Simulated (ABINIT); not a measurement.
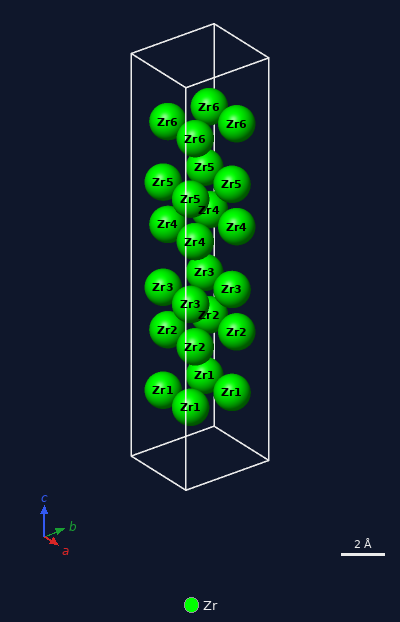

*The structure (spheres-only view of the 2 × 2 repeat of the cell, with the vacuum cut short, seen slightly off an axis; atoms are numbered from 1 in the order of the input).*

## Workfunction calculation, with input and output: Zr (part 1 of 3)

System: Zr (slab, 6 atoms in the cell).
Method: Kohn-Sham DFT of a periodic cell, PBE, JTH PAW PBE v2.0, no spin polarisation (ABINIT 10.8.3).

The structure derives from an entry of the Crystallography Open Database.

Output:
```
.Version 10.8.3 of ABINIT
 Symmetries : space group P-3 m 1 (#164); Bravais hP (primitive hexag.)
================================================================================
 Values of the parameters that define the memory need of the present run
     intxc =       0    ionmov =       0      iscf =      17    lmnmax =      18
     lnmax =       6     mgfft =     200  mpssoang =       3    mqgrid =   13823
     natom =       6  nloc_mem =       2    nspden =       1   nspinor =       1
    nsppol =       1      nsym =      12    n1xccc =       1    ntypat =       1
    occopt =       3   xclevel =       2
       mpw =        5724          nfft =      115200          nkpt =          12
Pmy_natom=         2
 PAW method is used; the additional fine FFT grid is defined by:
   mgfftf=       288    nfftf =    373248
================================================================================
================================================================================

--------------------------------------------------------------------------------
------------- Echo of variables that govern the present computation ------------
--------------------------------------------------------------------------------
 -outvars: echo values of preprocessed input variables --------
            acell      1.0000000000E+00  1.0000000000E+00  1.0000000000E+00 Bohr
              amu      9.12240000E+01
          chkprim           0
      chksymtnons           0
             ecut      1.70000000E+01 Hartree
              ixc          11
         kptrlatt        9    0    0      0    9    0      0    0    1
          kptrlen      5.49683232E+01
            natom           6
            nband          44
            ngfft          24      24     200
          ngfftdg          36      36     288
             nkpt          12
            nstep         120
             nsym          12
           ntypat           1
           occopt           3
        pawecutdg      3.40000000E+01 Hartree
         pawxcdev           0
        prtebands           0
           prteig           0
           prtpot           1
         prtvclmb           1
           prtvha           1
           prtvol           2
            prtwf           0
            rprim      6.1075914711E+00  0.0000000000E+00  0.0000000000E+00
                      -3.0537957355E+00  5.2893293822E+00  0.0000000000E+00
                       0.0000000000E+00  0.0000000000E+00  5.2661942778E+01
          spgroup         164
           tolsym      1.00000000E-06
           tolvrs      1.00000000E-09
           tsmear      1.83747000E-03 Hartree
            typat      1  1  1  1  1  1
           useylm           1
           xangst      1.6159991089E+00  9.3299752271E-01  7.6848655265E+00
                       1.7638979851E-11  1.8659950454E+00  1.0101242795E+01
                       1.6159991089E+00  9.3299752271E-01  1.2669630030E+01
                       1.7638979851E-11  1.8659950454E+00  1.5197869951E+01
                       1.6159991089E+00  9.3299752271E-01  1.7766257186E+01
                       1.7638979851E-11  1.8659950454E+00  2.0182634455E+01
            xcart      3.0537957356E+00  1.7631097941E+00  1.4522291159E+01
                       3.3332841059E-11  3.5262195881E+00  1.9088582413E+01
                       3.0537957356E+00  1.7631097941E+00  2.3942130873E+01
                       3.3332841059E-11  3.5262195881E+00  2.8719811905E+01
                       3.0537957356E+00  1.7631097941E+00  3.3573360365E+01
                       3.3332841059E-11  3.5262195881E+00  3.8139651619E+01
             xred      6.6666666667E-01  3.3333333333E-01  2.7576444000E-01
                       3.3333333333E-01  6.6666666667E-01  3.6247395000E-01
                       6.6666666667E-01  3.3333333333E-01  4.5463820000E-01
                       3.3333333333E-01  6.6666666667E-01  5.4536180000E-01
                       6.6666666667E-01  3.3333333333E-01  6.3752605000E-01
                       3.3333333333E-01  6.6666666667E-01  7.2423556000E-01
            znucl       40.00000

================================================================================

 chkinp: Checking input parameters for consistency.

================================================================================
== DATASET  1 ==================================================================

--- !DatasetInfo
iteration_state: {dtset: 1, }
dimensions: {natom: 6, nkpt: 12, mband: 44, nsppol: 1, nspinor: 1, nspden: 1, mpw: 5724, }
cutoff_energies: {ecut:  17.0, pawecutdg:  34.0, }
electrons: {nelect:   7.20000000E+01, charge:   0.00000000E+00, occopt:   3.00000000E+00, tsmear:   1.83747000E-03, }
meta: {optdriver: 0, ionmov: 0, optcell: 0, iscf: 17, paral_kgb: 0, }
...

 Exchange-correlation functional for the present dataset will be:
  GGA: Perdew-Burke-Ernzerhof functional - ixc=11
  J.P.Perdew, K.Burke, M.Ernzerhof, PRL 77, 3865 (1996)

 Real(R)+Recip(G) space primitive vectors, cartesian coordinates (Bohr,Bohr^-1):
 R(1)=  6.1075915  0.0000000  0.0000000  G(1)=  0.1637307  0.0945299  0.0000000
 R(2)= -3.0537957  5.2893294  0.0000000  G(2)=  0.0000000  0.1890599  0.0000000
 R(3)=  0.0000000  0.0000000 52.6619428  G(3)=  0.0000000  0.0000000  0.0189890
 Unit cell volume ucvol=  1.7012474E+03 bohr^3
 Angles (23,13,12)=  9.00000000E+01  9.00000000E+01  1.20000000E+02 degrees

 Coarse grid specifications (used for wave-functions):

 getcut: wavevector=  0.0000  0.0000  0.0000  ngfft=  24  24 200
         ecut(hartree)=     17.000   => boxcut(ratio)=   2.04618

 Fine grid specifications (used for densities):

 getcut: wavevector=  0.0000  0.0000  0.0000  ngfft=  36  36 288
         ecut(hartree)=     34.000   => boxcut(ratio)=   2.08349

--- Pseudopotential description ------------------------------------------------
- pspini: atom type   1  psp file is ./Zr.GGA_PBE-JTH.xml
 Pseudopotential format is: paw10
 basis_size (lnmax)=  6 (lmn_size= 18), orbitals=   0   0   1   1   2   2
 Spheres core radius: rc_sph= 2.22030268
 Shapefunction is BESSEL type: shapef(r,l)=aa(1,l)*jl(q(1,l)*r)+aa(2,l)*jl(q(2,l)*r)
 Radius for shape functions =  2.22030268
 Compensation charge density is not taken into account in XC energy/potential

   6.73894660E+03                                ecore*ucvol(ha*bohr**3)
--------------------------------------------------------------------------------

================================================================================

--- !BeginCycle
iteration_state: {dtset: 1, }
solver: {iscf: 17, nstep: 120, nline: 4, wfoptalg: 10, }
tolerances: {tolvrs: 1.00E-09, }
...

     iter   Etot(hartree)      deltaE(h)  residm     nres2
 ETOT  1  -284.74542294224    -2.847E+02 1.381E-01 2.011E+01
 ETOT  2  -285.04847648627    -3.031E-01 1.068E-02 1.180E+01
 ETOT  3  -285.02673907736     2.174E-02 4.024E-03 4.860E+00
 ETOT  4  -285.00739220097     1.935E-02 1.561E-03 2.102E+00
 ETOT  5  -284.99793216154     9.460E-03 1.291E-03 1.014E-01
 ETOT  6  -284.99731328599     6.189E-04 8.219E-04 3.971E-02
 ETOT  7  -284.99697750844     3.358E-04 3.058E-04 1.346E-02
 ETOT  8  -284.99663789408     3.396E-04 3.771E-04 9.029E-03
 ETOT  9  -284.99646646625     1.714E-04 2.265E-04 5.940E-03
 ETOT 10  -284.99627443726     1.920E-04 3.437E-04 3.975E-03
 ETOT 11  -284.99613599637     1.384E-04 1.651E-04 2.944E-03
 ETOT 12  -284.99591645959     2.195E-04 2.323E-04 2.045E-03
 ETOT 13  -284.99569723366     2.192E-04 1.004E-04 1.587E-03
 ETOT 14  -284.99551397727     1.833E-04 1.355E-04 1.284E-03
 ETOT 15  -284.99537804392     1.359E-04 5.498E-05 1.062E-03
 ETOT 16  -284.99529172894     8.631E-05 7.311E-05 9.351E-04
 ETOT 17  -284.99517481936     1.169E-04 2.989E-05 7.526E-04
 ETOT 18  -284.99510161174     7.321E-05 3.798E-05 6.269E-04
 ETOT 19  -284.99485687414     2.447E-04 2.494E-05 2.101E-04
 ETOT 20  -284.99481878883     3.809E-05 2.540E-05 8.966E-05
 ETOT 21  -284.99484902424    -3.024E-05 1.980E-05 1.073E-05
 ETOT 22  -284.99486862086    -1.960E-05 2.512E-05 1.421E-06
 ETOT 23  -284.99487156538    -2.945E-06 1.608E-05 5.099E-07
 ETOT 24  -284.99487274661    -1.181E-06 2.434E-05 1.552E-07
 ETOT 25  -284.99487269212     5.449E-08 1.599E-05 4.944E-08
 ETOT 26  -284.99487268552     6.602E-09 2.377E-05 6.782E-08
 ETOT 27  -284.99487278945    -1.039E-07 1.584E-05 1.694E-08
 ETOT 28  -284.99487280499    -1.554E-08 2.320E-05 6.310E-09
 ETOT 29  -284.99487280821    -3.225E-09 1.550E-05 2.549E-09
 ETOT 30  -284.99487280800     2.138E-10 2.237E-05 5.794E-10

 At SCF step   30       nres2   =  5.79E-10 < tolvrs=  1.00E-09 =>converged.

 Cartesian components of stress tensor (hartree/bohr^3)
  sigma(1 1)=  1.25010532E-05  sigma(3 2)=  0.00000000E+00
  sigma(2 2)=  1.25010423E-05  sigma(3 1)=  0.00000000E+00
  sigma(3 3)= -4.50484335E-05  sigma(2 1)= -2.21283895E-14

--- !ResultsGS
iteration_state: {dtset: 1, }
comment   : Summary of ground state results
lattice_vectors:
- [  6.1075915,   0.0000000,   0.0000000, ]
- [ -3.0537957,   5.2893294,   0.0000000, ]
- [  0.0000000,   0.0000000,  52.6619428, ]
lattice_lengths: [   6.10759,    6.10759,   52.66194, ]
lattice_angles: [ 90.000,  90.000, 120.000, ] # degrees, (23, 13, 12)
lattice_volume:   1.7012474E+03
convergence: {deltae:  2.138E-10, res2:  5.794E-10, residm:  2.237E-05, diffor: null, }
etotal    :  -2.84994873E+02
entropy   :   0.00000000E+00
fermie    :   1.62178712E-01
cartesian_stress_tensor: # hartree/bohr^3
- [  1.25010532E-05,  -2.21283895E-14,   0.00000000E+00, ]
- [ -2.21283895E-14,   1.25010423E-05,   0.00000000E+00, ]
- [  0.00000000E+00,   0.00000000E+00,  -4.50484335E-05, ]
pressure_GPa:   1.9659E-01
xred      :
- [  6.6667E-01,   3.3333E-01,   2.7576E-01, Zr]
- [  3.3333E-01,   6.6667E-01,   3.6247E-01, Zr]
- [  6.6667E-01,   3.3333E-01,   4.5464E-01, Zr]
- [  3.3333E-01,   6.6667E-01,   5.4536E-01, Zr]
- [  6.6667E-01,   3.3333E-01,   6.3753E-01, Zr]
- [  3.3333E-01,   6.6667E-01,   7.2424E-01, Zr]
cartesian_forces: # hartree/bohr
- [  7.52415722E-27,   1.30322226E-26,  -2.43664572E-03, ]
- [ -1.50483144E-26,   6.51611128E-27,  -1.46941416E-03, ]
- [ -3.76207861E-27,  -2.60644451E-26,  -2.18817691E-04, ]
- [ -1.50483144E-26,   1.95483338E-26,   2.18817691E-04, ]
- [  3.00966289E-26,  -1.95483338E-26,   1.46941416E-03, ]
- [ -3.76207861E-27,   6.51611128E-27,   2.43664572E-03, ]
force_length_stats: {min:   2.18817691E-04, max:   2.43664572E-03, mean:   1.37495919E-03, }
...

 Integrated electronic density in atomic spheres:
 ------------------------------------------------
 Atom  Sphere_radius  Integrated_density
    1        2.22030          9.02753671
    2        2.22030          9.04558396
    3        2.22030          9.03452342
    4        2.22030          9.03452342
    5        2.22030          9.04558396
    6        2.22030          9.02753671

================================================================================

 ----iterations are completed or convergence reached----

 Mean square residual over all n,k,spin=   85.627E-09; max=  22.366E-06
   0.0000  0.0000  0.0000    1  1.84974E-06 kpt; spin; max resid(k); each band:
  1.06E-13 1.16E-13 1.14E-14 1.35E-14 1.96E-14 1.59E-14 3.99E-13 3.62E-13
  3.90E-13 3.29E-13 2.26E-14 2.26E-14 2.24E-14 2.25E-14 2.46E-13 3.90E-15
  3.90E-15 7.90E-15 7.90E-15 1.34E-13 1.52E-14 1.52E-14 9.88E-15 9.89E-15
  2.07E-13 7.61E-13 1.48E-12 1.64E-12 8.28E-13 1.65E-13 1.22E-11 1.16E-11
  2.67E-13 1.21E-11 3.75E-13 2.43E-13 2.98E-12 8.73E-12 3.08E-11 3.44E-11
  7.11E-10 7.28E-10 2.65E-07 1.85E-06
   0.1111  0.0000  0.0000    1  4.19588E-07 kpt; spin; max resid(k); each band:
  1.08E-13 1.13E-13 9.86E-15 1.23E-14 1.82E-14 1.49E-14 4.01E-13 3.56E-13
  3.86E-13 2.88E-13 5.53E-14 1.27E-13 2.75E-14 2.87E-14 1.59E-13 6.49E-14
  5.33E-15 4.45E-14 1.06E-14 1.02E-13 6.22E-14 7.51E-14 1.82E-14 1.11E-14
  1.73E-13 6.77E-13 1.33E-12 1.71E-12 8.18E-13 1.61E-13 7.08E-12 1.15E-11
  8.43E-12 5.79E-12 2.26E-12 9.35E-12 8.53E-12 2.35E-09 1.65E-09 4.22E-11
  3.45E-08 3.35E-10 2.46E-07 4.20E-07
   0.2222  0.0000  0.0000    1  6.43618E-07 kpt; spin; max resid(k); each band:
  1.07E-13 1.09E-13 8.00E-15 9.28E-15 1.41E-14 1.23E-14 3.87E-13 3.48E-13
  2.85E-13 1.86E-13 1.10E-13 1.79E-13 3.55E-14 4.01E-14 9.32E-14 8.15E-14
  8.01E-14 7.87E-15 1.77E-13 1.65E-14 1.61E-13 8.53E-14 2.41E-14 1.54E-14
  1.01E-13 3.82E-13 8.32E-13 1.32E-12 7.91E-13 1.65E-13 1.70E-12 4.65E-13
  3.76E-12 3.23E-12 3.39E-13 7.42E-12 7.92E-12 2.15E-12 4.72E-12 1.62E-11
  8.75E-10 1.17E-08 2.02E-08 6.44E-07
   0.3333  0.0000  0.0000    1  2.87556E-11 kpt; spin; max resid(k); each band:
  1.03E-13 1.03E-13 5.46E-15 5.54E-15 8.97E-15 8.37E-15 2.61E-13 2.44E-13
  3.08E-13 2.58E-13 2.11E-13 1.38E-13 1.14E-13 1.72E-13 4.76E-14 5.80E-14
  2.49E-13 1.19E-14 1.97E-13 2.34E-14 1.31E-13 6.93E-14 2.97E-14 1.90E-14
  3.74E-14 1.10E-13 2.53E-13 4.12E-13 2.83E-13 2.52E-13 1.16E-13 4.17E-13
  1.00E-12 8.17E-13 2.44E-13 3.36E-12 3.67E-12 1.45E-12 6.70E-13 4.20E-13
  3.72E-12 2.54E-13 2.11E-12 2.88E-11
   0.4444  0.0000  0.0000    1  3.62164E-07 kpt; spin; max resid(k); each band:
  1.05E-13 1.02E-13 3.47E-15 2.99E-15 5.39E-15 5.28E-15 1.35E-13 1.30E-13
  3.51E-13 3.76E-13 1.20E-13 3.14E-13 2.27E-13 3.82E-13 7.96E-14 6.44E-14
  2.97E-13 1.69E-14 1.39E-13 2.75E-14 5.83E-14 8.22E-14 3.97E-14 2.07E-14
  6.88E-14 4.64E-14 1.27E-13 1.68E-13 1.63E-13 2.01E-13 1.67E-13 1.98E-13
  1.16E-13 2.07E-13 2.21E-13 9.14E-13 1.34E-12 1.20E-13 5.19E-13 3.82E-12
  2.10E-12 9.24E-11 7.52E-09 3.62E-07
   0.1111  0.1111  0.0000    1  2.23656E-05 kpt; spin; max resid(k); each band:
  1.06E-13 1.08E-13 8.55E-15 1.01E-14 1.54E-14 1.32E-14 3.97E-13 3.50E-13
  3.24E-13 2.16E-13 8.43E-14 1.93E-13 6.47E-14 6.22E-14 1.26E-13 3.79E-14
  8.63E-14 3.03E-14 1.26E-13 5.78E-14 1.34E-13 2.13E-14 7.07E-14 1.99E-14
  1.29E-13 5.10E-13 1.07E-12 1.62E-12 9.03E-13 1.48E-13 3.76E-12 6.99E-13
  6.05E-12 1.83E-12 2.24E-13 6.44E-12 1.11E-11 4.95E-13 2.50E-12 8.10E-12
  6.66E-09 6.34E-09 1.80E-06 2.24E-05
   0.2222  0.1111  0.0000    1  2.96089E-09 kpt; spin; max resid(k); each band:
  1.01E-13 1.01E-13 6.15E-15 7.02E-15 1.08E-14 9.83E-15 3.28E-13 3.24E-13
  2.54E-13 1.86E-13 2.14E-13 1.31E-13 1.32E-13 1.30E-13 1.33E-13 1.59E-13
  2.01E-13 2.21E-14 1.34E-13 9.84E-14 9.96E-14 7.44E-14 5.52E-14 2.73E-14
  5.55E-14 1.76E-13 3.77E-13 6.46E-13 3.04E-13 5.42E-13 2.10E-13 9.39E-13
  1.25E-12 1.46E-12 9.07E-13 3.42E-12 3.47E-12 7.85E-13 1.11E-12 1.78E-12
  4.07E-12 6.11E-12 9.32E-10 2.96E-09
   0.3333  0.1111  0.0000    1  9.15300E-11 kpt; spin; max resid(k); each band:
  9.91E-14 9.78E-14 3.92E-15 3.73E-15 6.22E-15 6.06E-15 1.61E-13 1.42E-13
  3.71E-13 3.54E-13 8.41E-14 3.00E-13 1.90E-13 1.58E-13 1.36E-13 2.58E-13
  2.56E-13 4.92E-14 8.98E-14 8.51E-14 1.12E-13 5.49E-14 4.47E-14 4.52E-14
  3.65E-14 6.39E-14 1.36E-13 2.13E-13 1.65E-13 1.51E-13 1.65E-13 3.48E-13
  4.47E-13 3.89E-13 1.40E-13 1.60E-12 1.85E-12 2.10E-13 1.26E-12 9.46E-13
  3.80E-13 1.93E-12 1.45E-12 9.15E-11
   0.4444  0.1111  0.0000    1  1.34188E-09 kpt; spin; max resid(k); each band:
  9.88E-14 9.90E-14 2.94E-15 2.27E-15 4.43E-15 4.40E-15 1.41E-13 1.30E-13
  3.51E-13 3.78E-13 1.12E-13 3.03E-13 1.97E-13 1.81E-13 2.33E-13 2.92E-13
  2.23E-13 7.74E-14 9.11E-14 4.66E-14 9.69E-14 5.27E-14 5.63E-14 3.68E-14
  6.75E-14 4.91E-14 1.68E-13 7.81E-14 1.61E-14 1.77E-13 1.63E-13 1.51E-13
  7.74E-14 1.50E-13 1.63E-13 3.71E-13 2.25E-13 2.65E-13 4.00E-13 3.73E-13
  3.83E-13 6.79E-13 9.88E-12 1.34E-09
   0.2222  0.2222  0.0000    1  2.47225E-09 kpt; spin; max resid(k); each band:
  9.46E-14 9.41E-14 3.96E-15 4.14E-15 6.55E-15 6.43E-15 2.08E-13 2.12E-13
  3.08E-13 3.00E-13 1.19E-13 2.35E-13 1.59E-13 1.50E-13 1.66E-13 2.57E-13
  1.13E-13 4.77E-14 1.63E-13 9.27E-14 2.22E-14 1.65E-13 2.54E-14 8.22E-14
  3.24E-14 7.20E-14 1.02E-13 1.13E-13 8.62E-14 1.54E-13 2.09E-13 2.91E-13
  4.19E-13 6.94E-13 1.51E-12 1.57E-13 1.39E-12 2.31E-13 1.94E-13 1.99E-13
  6.68E-13 2.32E-12 1.14E-10 2.47E-09
   0.3333  0.2222  0.0000    1  1.01515E-07 kpt; spin; max resid(k); each band:
  9.22E-14 9.14E-14 2.19E-15 2.00E-15 3.43E-15 3.39E-15 1.42E-13 1.29E-13
  3.74E-13 3.67E-13 8.58E-14 2.63E-13 1.91E-13 1.48E-13 2.28E-13 2.39E-13
  1.14E-13 1.77E-13 9.61E-14 8.51E-14 1.39E-13 6.36E-14 1.02E-13 4.96E-14
  3.26E-14 6.47E-14 1.01E-13 9.08E-14 1.16E-13 5.55E-14 1.36E-13 1.76E-13
  1.63E-13 1.88E-13 2.91E-13 1.85E-13 4.05E-13 2.18E-13 5.65E-13 6.04E-13
  3.72E-13 2.48E-13 2.48E-13 1.02E-07
   0.3333  0.3333  0.0000    1  1.70528E-05 kpt; spin; max resid(k); each band:
```

Timing: the ABINIT run behind this took 1.8 min (wall time) on 4 MPI ranks of Arm Neoverse V1. The command was `mpirun --bind-to none -np 4 abinit run.abi > log 2>&1`. The host was shared, so the time is rough.
